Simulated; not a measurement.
# Al₂O₃: a line through a two-coordinate scan

Aim: follow the energy of Al₂O₃ (P-6m2, No. 187; 5 atoms in the cell) along one coordinate, normal strain along x, with the other held at amplitude of mode 1 (21i cm⁻¹) = −0.140 Å.

Program: an electronic-structure code. Level of theory: DFT PBE+D3(BJ), scalar-relativistic, plane waves, PAW. These are calculated values, not measurements.

11 further runs of the same task are left out: 11 set aside as unsound or not needed.

### Step 1. The structure to begin with

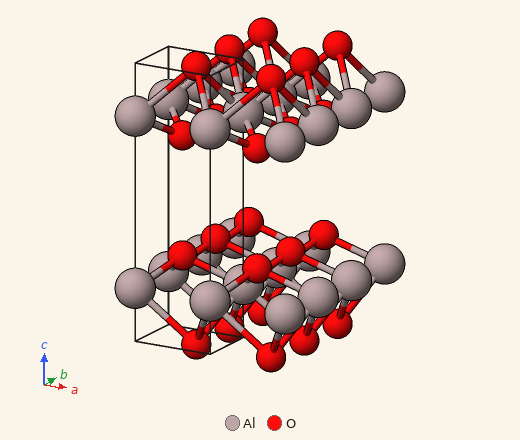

Start, viewed slightly off an axis; aluminium light grey, oxygen red. 2×3×1 cells are drawn. Atoms on the faces are drawn again on the opposite ones.

As a file:

```cif
data_structure
_symmetry_space_group_name_H-M 'P-6m2'
_symmetry_Int_Tables_number 187
_cell_length_a 2.8672
_cell_length_b 2.8672
_cell_length_c 7.2958
_cell_angle_alpha 90.000
_cell_angle_beta 90.000
_cell_angle_gamma 120.000
_cell_volume 51.94
loop_
_atom_site_label
_atom_site_type_symbol
_atom_site_symmetry_multiplicity
_atom_site_Wyckoff_symbol
_atom_site_fract_x
_atom_site_fract_y
_atom_site_fract_z
_atom_site_occupancy
Al1 Al 2 g 0.00000 0.00000 0.19076 1
O1 O 2 h 0.33333 0.66667 0.28412 1
O2 O 1 e 0.66667 0.33333 0.00000 1
```

It goes back to an entry of the Materials Project, which need not be the stable form.

This cell was relaxed beforehand with the same method: volume 10.39 Å³/atom, gap on the mesh 4.58 eV.

### Step 2. What is varied

The energy is mapped over a normal mode and a strain (zone-centre modes of the cell shown) (x along [1 0 0], y along [1 2 0], z along [0 0 1] of the conventional cell).

- amplitude of mode 1 (21i cm⁻¹), largest displacement in the unstrained cell: 11 values from −0.234 to 0.234 Å
- normal strain along x: 7 values from −7.00 to 7.00 %

Nothing else is relaxed (the pattern is fixed in fractional coordinates). Energies count from the relaxed high-symmetry cell. Points are written as (first, second).

The modes come from a phonon run on the reference cell, made beforehand.

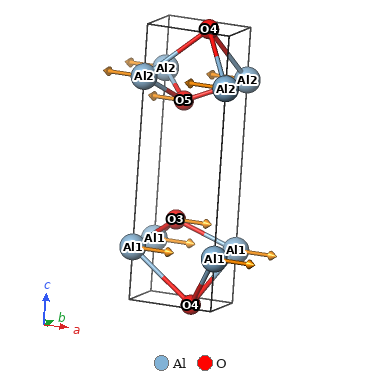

The reference structure; orange arrows give the pattern of the mode.

Displacement patterns for an amplitude of 1 (Å):

```
atom      x1     y1     z1
 Al1   1.000  0.000  0.000
 Al2  -1.000  0.000  0.000
  O3   0.916  0.000  0.000
  O4   0.000  0.000  0.000
  O5  -0.916  0.000  0.000
```

### Step 3. Grid point (−0.140 Å, −7.00 %)

The input, input.yaml:

```yaml
crystal:
  lattice:
    - [2.6665387579, 0.0, 0.0]
    - [-1.3332693789, 2.4831078543, 0.0]
    - [0.0, 0.0, 7.295768275]
  atoms:
    - { symbol: Al, position: [-0.0489668487, 0.0, 0.1907631348] }
    - { symbol: Al, position: [0.0489668487, 0.0, 0.8092368652] }
    - { symbol: O, position: [0.2884957894, 0.6666666667, 0.2841164479] }
    - { symbol: O, position: [0.6666666667, 0.3333333333, 0.0] }
    - { symbol: O, position: [0.3781708773, 0.6666666667, 0.7158835521] }
basis:
  ecutwfc: 520.0
kpoints:
  mp_grid: { grid: [9, 9, 4] }
hamiltonian:
  xc: pbe
  dispersion: d3bj
scf:
  occupations: { method: gaussian, width: 0.05 }
output:
  forces: true
  stress: true
  eigenvalues: true
```

Started as:

```bash
$ dft run input.yaml --threads 1 --pin off --max-ram 2048MiB --backend cpu --events-out ev --progress --plain --runs-dir out
```

Standard output:

```text
Warning: RAYON_NUM_THREADS=1 ignored (pool sized by the plan → 1); use --threads N
Engine: dft, aarch64-unknown-linux-gnu
Pseudopotentials: kind: paw
Pseudopotential: Al, paw, valence charge 3, recommended cutoff 420 eV (normal), Al.paw
Pseudopotential: O, paw, valence charge 6, recommended cutoff 420 eV (normal), O.paw
Functional definition: PBE
  parameter kappa = 0.804
  parameter beta = 0.06672455060314922
  exchange = pbe_x(kappa = kappa, mu = beta*pi^2/3)
  correlation = pbe_c(beta = beta)
Crystal: 5 atoms, lattice volume = 48.307 Å³
Basis set: ecut = 520 eV, 1295 PW (Γ), exchange–correlation on 40×48×120 points (8 copies of the dense FFT grid, shifted against one another)
Bands: 17, of which v1, the nominal top of the filled ones, is band 12 counted from 1 (11 counted from 0)
Symmetry: 2 space group operations
Space group: C2 (ITA 5), of the structure as read, at distance tolerance 3.6e-5 Å
k-points: 95 of 324 (time reversal used)
Non-local potential: Al, projectors of the file, l = 0: 2, l = 1: 2, l = 2: 1
Non-local potential: O, projectors of the file, l = 0: 2, l = 1: 2, l = 2: 1
PAW form: soft (Blöchl's): semilocal exchange-correlation on the pseudo side does not see the compensation charge
PAW one-centre angular grid: Al, 110 points (default); XC on 64 Gauss nodes
PAW one-centre angular grid: O, 110 points (default); XC on 64 Gauss nodes
Initial density: superposition of atomic densities (neutral atoms: chi_scale 0, normalization atom), corrected by the library's trained network
Initial wavefunctions: pseudopotential atomic-orbital guess
Functional: x = pbe(κ = 0.804, μ = 0.2195149727645171), c = pbe(β = 0.06672455060314922)
SCF iter   1: F=—  HF=-2784.305276 eV  |F-HF|=—  |Δ(HF+E_count)|=         —  Δρ=3.39e-3  dr2=1.09e-2  ethr=1.77e-3  ⟨swp⟩=6.6  Hψ=10366  notcnv=0
preconditioner: auto → none  [insulator: Δε(μ)=5.602 eV  Ē_g=17.104 eV  σ=0.050 eV  W_gap=1.00  n_scr=4 (ndim 8)  ℏωp=26.2 eV  f_vac=0.098  D(μ)=0.00/eV (n_scr^D=0)  ε∞_Penn≈3.3]
SCF iter   2: F=—  HF=-2784.304014 eV  |F-HF|=—  |Δ(HF+E_count)|=   1.26e-3  Δρ=2.90e-3  dr2=4.00e-3  ethr=4.55e-5  ⟨swp⟩=2.3  Hψ=3676  notcnv=0  defer=95
SCF iter   3: F=—  HF=-2784.303165 eV  |F-HF|=—  |Δ(HF+E_count)|=   8.49e-4  Δρ=1.06e-3  dr2=2.58e-4  ethr=1.67e-5  ⟨swp⟩=2.2  Hψ=2703  notcnv=0
automatic band count: iteration 3 solves 16 bands in place of 17: the levels show a gap, and the empty bands left out lie too high to hold charge; the band table lists the bands solved (type scf.n_extra_bands for more)
SCF iter   4: F=—  HF=-2784.303228 eV  |F-HF|=—  |Δ(HF+E_count)|=   6.28e-5  Δρ=4.23e-4  dr2=3.09e-5  ethr=1.08e-6  ⟨swp⟩=2.4  Hψ=2567  notcnv=0
SCF iter   5: F=—  HF=-2784.303251 eV  |F-HF|=—  |Δ(HF+E_count)|=   2.28e-5  Δρ=9.22e-5  dr2=1.36e-6  ethr=1.29e-7  ⟨swp⟩=2.0  Hψ=2576  notcnv=0
SCF iter   6: F=—  HF=-2784.303252 eV  |F-HF|=—  |Δ(HF+E_count)|=   1.32e-6  Δρ=3.29e-5  dr2=1.60e-7  ethr=5.66e-9  ⟨swp⟩=2.0  Hψ=2402  notcnv=0
SCF iter   7: F=-2784.303252 eV  HF=-2784.303252 eV  |F-HF|=4.93e-9  |Δ(HF+E_count)|=   2.15e-7  Δρ=5.16e-6  dr2=4.53e-9  ethr=4.17e-10  ⟨swp⟩=6.5  Hψ=7700  notcnv=0
SCF 1 converged in 7 iterations: F = -2784.303252 eV  dr2 = 4.53e-9
SCF converged after 7 iterations
Free energy (F): -2784.303252 eV
Harris-Foulkes:  -2784.303252 eV  (|F-HF|=4.93e-9)
Internal energy: -2784.303252 eV  (E = F + TS)
E sigma→0 (E₀):  -2784.303252 eV
Fermi energy:    8.460551 eV
--- Per-component energies (eV) ---
  E_band       = -18.045395
  E_kinetic    = 595.679228
  E_local      = -1348.976093  (includes V_loc(G=0)·N_el)
  E_nonlocal   = 164.962116
  E_hartree    = 518.992387
  E_xc         = -307.733517
  E_vxc        = -349.533544  (∫ρ·V_xc dr)
  E_paw        = -1412.353359  (= ΣΔE_a)
  E_vpaw       = -118.164842  (= ΣTr[D̂ρ^β])
  E_aug_tail   = 0.002386  (compensation charges beyond the density's cutoff)
  E_ewald      = -993.828685
  E_disp       = -1.047716  (pairwise vdW)
  E_smearing   = -0.000000  (= −TS)
  E_closure    = -0.000000  (closes the sum)
  Σ components = -2784.303252   (vs F -2784.303252, Δ=0.00e0)
--- Forces (eV/Å), atoms counted from 1 ---
  atom   1  Al     0.21774621     1.22989880    -0.91705267
  atom   2  Al    -0.21774621     1.22989880     0.91705267
  atom   3  O     -0.09651064    -0.89946449     1.03114650
  atom   4  O     -0.00000000    -0.66085895     0.00000000
  atom   5  O      0.09651064    -0.89946449    -1.03114650
  max |Σ_I F_I| component: 9.67e-6 eV/Å
--- Stress (GPa, compression-positive) ---
       41.970301      -0.000000       0.931626
       -0.000000      11.777730      -0.000000
        0.931618      -0.000000       5.178103
  P = ⅓ Tr σ = 19.6420 GPa (196.420 kbar)
--- Band table (eV; the first three rows and the last of 95) ---
  k-point 0: bands = ["-13.7254", "-12.5666", "-11.3394", "0.1356", "2.8458", "3.8999", "4.1548", "4.4381", "4.6425", "4.9916", "5.4026", "5.5085", "11.2373", "14.0863", "15.0187", "17.7931"]
  k-point 1: bands = ["-13.7157", "-12.5957", "-11.3161", "0.0351", "3.1583", "3.9075", "4.1411", "4.4426", "4.6349", "4.9936", "5.2192", "5.4048", "11.4792", "13.9458", "14.8357", "18.0916"]
  k-point 2: bands = ["-13.7057", "-12.6244", "-11.2935", "-0.0550", "3.5689", "3.9157", "4.1156", "4.4439", "4.6269", "4.8364", "5.0001", "5.4069", "11.7591", "13.7265", "14.7154", "18.3779"]
  k-point 94: bands = ["-11.9100", "-11.3365", "-10.7877", "0.0806", "0.3396", "1.0221", "2.4029", "2.6311", "3.2542", "3.6390", "4.7893", "5.3482", "14.9597", "16.0916", "16.6481", "16.8544"]
```

Wall time 8.6 s (1 thread of Arm Neoverse V2, shared host); peak memory 0.38 GiB.

Energy on the map's scale: 0.448 eV.

### Step 4. The run at (−0.140 Å, −4.67 %)

Edit input.yaml of step 3 so:

```diff
@@ -2,4 +2,4 @@
   lattice:
-    - [2.6665387579, 0.0, 0.0]
-    - [-1.3332693789, 2.4831078543, 0.0]
+    - [2.7333455891, 0.0, 0.0]
+    - [-1.3666727946, 2.4831078543, 0.0]
     - [0.0, 0.0, 7.295768275]
```

Started as:

```bash
$ dft run input.yaml --threads 1 --pin off --max-ram 2048MiB --backend cpu --events-out ev --progress --plain --runs-dir out
```

Standard output:

```text
[... 33 lines left out ...]
SCF 1 converged in 7 iterations: F = -2784.558725 eV  dr2 = 4.03e-9
SCF converged after 7 iterations
Free energy (F): -2784.558725 eV
Harris-Foulkes:  -2784.558725 eV  (|F-HF|=5.40e-9)
Internal energy: -2784.558725 eV  (E = F + TS)
E sigma→0 (E₀):  -2784.558725 eV
Fermi energy:    8.093751 eV
--- Per-component energies (eV) ---
  E_band       = -22.466833
  E_kinetic    = 592.623877
  E_local      = -1350.320632  (includes V_loc(G=0)·N_el)
  E_nonlocal   = 164.255566
  E_hartree    = 518.524289
  E_xc         = -306.970347
  E_vxc        = -348.550626  (∫ρ·V_xc dr)
  E_paw        = -1411.744341  (= ΣΔE_a)
  E_vpaw       = -117.526427  (= ΣTr[D̂ρ^β])
  E_aug_tail   = 0.002405  (compensation charges beyond the density's cutoff)
  E_ewald      = -989.908379
  E_disp       = -1.021163  (pairwise vdW)
  E_smearing   = -0.000000  (= −TS)
  E_closure    = 0.000000  (closes the sum)
  Σ components = -2784.558725   (vs F -2784.558725, Δ=0.00e0)
--- Forces (eV/Å), atoms counted from 1 ---
  atom   1  Al     0.14588516     0.75068597    -0.55570606
  atom   2  Al    -0.14588516     0.75068597     0.55570606
  atom   3  O     -0.06463730    -0.52246038     0.64494466
  atom   4  O      0.00000000    -0.45644558     0.00000000
  atom   5  O      0.06463730    -0.52246038    -0.64494466
  max |Σ_I F_I| component: 5.60e-6 eV/Å
--- Stress (GPa, compression-positive) ---
       26.076160       0.000000       0.717471
        0.000000       7.515371       0.000000
        0.717465       0.000000       3.253555
  P = ⅓ Tr σ = 12.2817 GPa (122.817 kbar)
--- Band table (eV; the first three rows and the last of 95) ---
  k-point 0: bands = ["-13.7927", "-12.6421", "-11.4595", "0.0542", "2.7031", "3.7322", "3.9686", "4.0949", "4.2926", "4.7638", "5.0101", "5.3287", "10.7107", "13.6228", "14.5028", "17.4978"]
  k-point 1: bands = ["-13.7829", "-12.6718", "-11.4358", "-0.0458", "3.0135", "3.7397", "3.9593", "4.0971", "4.2843", "4.7666", "5.0115", "5.0363", "10.9488", "13.4667", "14.3597", "17.7795"]
  k-point 2: bands = ["-13.7727", "-12.7010", "-11.4129", "-0.1353", "3.4218", "3.7480", "3.9418", "4.0995", "4.2760", "4.6437", "4.7718", "5.0150", "11.2205", "13.2416", "14.2679", "18.0485"]
  k-point 94: bands = ["-12.1040", "-11.5164", "-10.9945", "-0.0684", "0.1666", "0.8918", "2.2269", "2.4212", "3.0627", "3.4211", "4.5940", "5.1514", "14.5045", "15.6489", "16.2178", "16.4576"]
```

Wall time 8.7 s (1 thread of Arm Neoverse V2, shared host); peak memory 0.38 GiB.

Energy on the map's scale: 0.193 eV.

### Step 5. Grid point (−0.140 Å, −2.33 %)

Edit input.yaml of step 4 so:

```diff
@@ -2,4 +2,4 @@
   lattice:
-    - [2.7333455891, 0.0, 0.0]
-    - [-1.3666727946, 2.4831078543, 0.0]
+    - [2.800439145, 0.0, 0.0]
+    - [-1.4002195725, 2.4831078543, 0.0]
     - [0.0, 0.0, 7.295768275]
```

Started as:

```bash
$ dft run input.yaml --threads 1 --pin off --max-ram 2048MiB --backend cpu --events-out ev --progress --plain --runs-dir out
```

Standard output:

```text
Warning: RAYON_NUM_THREADS=1 ignored (pool sized by the plan → 1); use --threads N
[... 9 set-up lines as earlier in the session ...]
Crystal: 5 atoms, lattice volume = 50.733 Å³
Basis set: ecut = 520 eV, 1379 PW (Γ), exchange–correlation on 48×48×120 points (8 copies of the dense FFT grid, shifted against one another)
Bands: 17, of which v1, the nominal top of the filled ones, is band 12 counted from 1 (11 counted from 0)
[... 1 set-up line as earlier in the session ...]
Space group: C2 (ITA 5), of the structure as read, at distance tolerance 3.7e-5 Å
k-points: 95 of 324 (time reversal used)
[... 8 set-up lines as earlier in the session ...]
SCF iter   1: F=—  HF=-2784.704743 eV  |F-HF|=—  |Δ(HF+E_count)|=         —  Δρ=3.24e-3  dr2=9.96e-3  ethr=1.77e-3  ⟨swp⟩=6.5  Hψ=10075  notcnv=0
preconditioner: auto → none  [insulator: Δε(μ)=4.959 eV  Ē_g=16.584 eV  σ=0.050 eV  W_gap=1.00  n_scr=4 (ndim 8)  ℏωp=25.5 eV  f_vac=0.097  D(μ)=0.00/eV (n_scr^D=0)  ε∞_Penn≈3.4]
SCF iter   2: F=—  HF=-2784.704252 eV  |F-HF|=—  |Δ(HF+E_count)|=   4.91e-4  Δρ=3.15e-3  dr2=4.75e-3  ethr=4.15e-5  ⟨swp⟩=2.3  Hψ=3709  notcnv=0  defer=95
SCF iter   3: F=—  HF=-2784.703221 eV  |F-HF|=—  |Δ(HF+E_count)|=   1.03e-3  Δρ=1.01e-3  dr2=2.23e-4  ethr=1.98e-5  ⟨swp⟩=2.2  Hψ=2625  notcnv=0
automatic band count: iteration 3 solves 16 bands in place of 17: the levels show a gap, and the empty bands left out lie too high to hold charge; the band table lists the bands solved (type scf.n_extra_bands for more)
SCF iter   4: F=—  HF=-2784.703320 eV  |F-HF|=—  |Δ(HF+E_count)|=   9.85e-5  Δρ=3.97e-4  dr2=3.10e-5  ethr=9.30e-7  ⟨swp⟩=2.1  Hψ=2420  notcnv=0
SCF iter   5: F=—  HF=-2784.703349 eV  |F-HF|=—  |Δ(HF+E_count)|=   2.97e-5  Δρ=9.46e-5  dr2=1.56e-6  ethr=1.29e-7  ⟨swp⟩=2.0  Hψ=2608  notcnv=0
SCF iter   6: F=—  HF=-2784.703351 eV  |F-HF|=—  |Δ(HF+E_count)|=   1.31e-6  Δρ=3.31e-5  dr2=1.78e-7  ethr=6.50e-9  ⟨swp⟩=2.0  Hψ=2389  notcnv=0
SCF iter   7: F=-2784.703351 eV  HF=-2784.703351 eV  |F-HF|=4.49e-9  |Δ(HF+E_count)|=   2.23e-7  Δρ=4.55e-6  dr2=3.53e-9  ethr=4.17e-10  ⟨swp⟩=6.5  Hψ=7600  notcnv=0
SCF 1 converged in 7 iterations: F = -2784.703351 eV  dr2 = 3.53e-9
SCF converged after 7 iterations
Free energy (F): -2784.703351 eV
Harris-Foulkes:  -2784.703351 eV  (|F-HF|=4.49e-9)
Internal energy: -2784.703351 eV  (E = F + TS)
E sigma→0 (E₀):  -2784.703351 eV
Fermi energy:    7.735349 eV
--- Per-component energies (eV) ---
  E_band       = -26.605780
  E_kinetic    = 589.739348
  E_local      = -1352.113603  (includes V_loc(G=0)·N_el)
  E_nonlocal   = 163.624035
  E_hartree    = 518.334240
  E_xc         = -306.235353
  E_vxc        = -347.601140  (∫ρ·V_xc dr)
  E_paw        = -1411.173725  (= ΣΔE_a)
  E_vpaw       = -116.925960  (= ΣTr[D̂ρ^β])
  E_aug_tail   = 0.002377  (compensation charges beyond the density's cutoff)
  E_ewald      = -985.884838
  E_disp       = -0.995833  (pairwise vdW)
  E_smearing   = -0.000000  (= −TS)
  E_closure    = 0.000000  (closes the sum)
  Σ components = -2784.703351   (vs F -2784.703351, Δ=0.00e0)
--- Forces (eV/Å), atoms counted from 1 ---
  atom   1  Al     0.07566096     0.33909786    -0.24589528
  atom   2  Al    -0.07566096     0.33909786     0.24589528
  atom   3  O     -0.03367828    -0.21726581     0.31108494
  atom   4  O     -0.00000000    -0.24366226     0.00000000
  atom   5  O      0.03367828    -0.21726581    -0.31108494
  max |Σ_I F_I| component: 1.83e-6 eV/Å
--- Stress (GPa, compression-positive) ---
       12.407783       0.000000       0.517960
        0.000000       3.697278       0.000000
        0.517955       0.000000       1.649347
  P = ⅓ Tr σ = 5.9181 GPa (59.181 kbar)
--- Band table (eV; the first three rows and the last of 95) ---
  k-point 0: bands = ["-13.8558", "-12.7138", "-11.5761", "-0.0236", "2.5629", "3.5659", "3.7028", "3.8659", "3.9763", "4.5431", "4.6529", "5.1544", "10.1879", "13.1537", "13.9722", "17.1951"]
  k-point 1: bands = ["-13.8459", "-12.7440", "-11.5520", "-0.1228", "2.8703", "3.5732", "3.7053", "3.8578", "3.9676", "4.5465", "4.6556", "4.8577", "10.4237", "12.9827", "13.8676", "17.4506"]
  k-point 2: bands = ["-13.8356", "-12.7737", "-11.5289", "-0.2114", "3.2754", "3.5813", "3.7032", "3.8500", "3.9595", "4.4605", "4.5508", "4.6588", "10.6894", "12.7524", "13.8025", "17.6896"]
  k-point 94: bands = ["-12.2824", "-11.6819", "-11.1854", "-0.2061", "0.0030", "0.7713", "2.0613", "2.2280", "2.8837", "3.2175", "4.4116", "4.9669", "14.0357", "15.2125", "15.7903", "16.0971"]
```

Wall time 8.7 s (1 thread of Arm Neoverse V2, shared host); peak memory 0.38 GiB.

Energy on the map's scale: 0.048 eV.

### Step 6. Grid point (−0.140 Å, 0.00 %)

Edit input.yaml of step 5 so:

```diff
@@ -2,4 +2,4 @@
   lattice:
-    - [2.800439145, 0.0, 0.0]
-    - [-1.4002195725, 2.4831078543, 0.0]
+    - [2.8672459762, 0.0, 0.0]
+    - [-1.4336229881, 2.4831078543, 0.0]
     - [0.0, 0.0, 7.295768275]
```

Started as:

```bash
$ dft run input.yaml --threads 1 --pin off --max-ram 2048MiB --backend cpu --events-out ev --progress --plain --runs-dir out
```

Standard output:

```text
[... 33 lines left out ...]
SCF 1 converged in 7 iterations: F = -2784.752011 eV  dr2 = 3.15e-9
SCF converged after 7 iterations
Free energy (F): -2784.752011 eV
Harris-Foulkes:  -2784.752011 eV  (|F-HF|=3.69e-9)
Internal energy: -2784.752011 eV  (E = F + TS)
E sigma→0 (E₀):  -2784.752011 eV
Fermi energy:    7.387708 eV
--- Per-component energies (eV) ---
  E_band       = -30.462520
  E_kinetic    = 587.034566
  E_local      = -1354.282495  (includes V_loc(G=0)·N_el)
  E_nonlocal   = 163.066600
  E_hartree    = 518.386338
  E_xc         = -305.533035
  E_vxc        = -346.691124  (∫ρ·V_xc dr)
  E_paw        = -1410.643599  (= ΣΔE_a)
  E_vpaw       = -116.366007  (= ΣTr[D̂ρ^β])
  E_aug_tail   = 0.002360  (compensation charges beyond the density's cutoff)
  E_ewald      = -981.810892
  E_disp       = -0.971854  (pairwise vdW)
  E_smearing   = -0.000000  (= −TS)
  E_closure    = 0.000000  (closes the sum)
  Σ components = -2784.752011   (vs F -2784.752011, Δ=0.00e0)
--- Forces (eV/Å), atoms counted from 1 ---
  atom   1  Al     0.00815735    -0.00894005     0.01527997
  atom   2  Al    -0.00815735    -0.00894005    -0.01527997
  atom   3  O     -0.00403123     0.02183797     0.02666749
  atom   4  O      0.00000000    -0.02579647     0.00000000
  atom   5  O      0.00403123     0.02183797    -0.02666749
  max |Σ_I F_I| component: 6.31e-7 eV/Å
--- Stress (GPa, compression-positive) ---
        0.783797       0.000000       0.335983
        0.000000       0.297147       0.000000
        0.335978       0.000000       0.330711
  P = ⅓ Tr σ = 0.4706 GPa (4.706 kbar)
--- Band table (eV; the first three rows and the last of 95) ---
  k-point 0: bands = ["-13.9150", "-12.7818", "-11.6888", "-0.0978", "2.4256", "3.4006", "3.4124", "3.6944", "3.6957", "4.3304", "4.3306", "4.9864", "9.6774", "12.6875", "13.4395", "16.8874"]
  k-point 1: bands = ["-13.9050", "-12.8126", "-11.6644", "-0.1958", "2.7293", "3.4074", "3.4179", "3.6852", "3.6858", "4.3337", "4.3342", "4.6871", "9.9125", "12.5017", "13.3709", "17.1114"]
  k-point 2: bands = ["-13.8946", "-12.8428", "-11.6410", "-0.2834", "3.1299", "3.4148", "3.4213", "3.6743", "3.6786", "4.2868", "4.3376", "4.3381", "10.1743", "12.2666", "13.3303", "17.3144"]
  k-point 94: bands = ["-12.4459", "-11.8337", "-11.3611", "-0.3324", "-0.1505", "0.6607", "1.9058", "2.0512", "2.7172", "3.0281", "4.2418", "4.7944", "13.5631", "14.7848", "15.3712", "15.7652"]
```

Run time: 8.5 s. Hardware: 1 thread of Arm Neoverse V2, shared host; peak memory 0.38 GiB.

Energy on the map's scale: −0.00039 eV.

(Continued in part 2 of 2.)
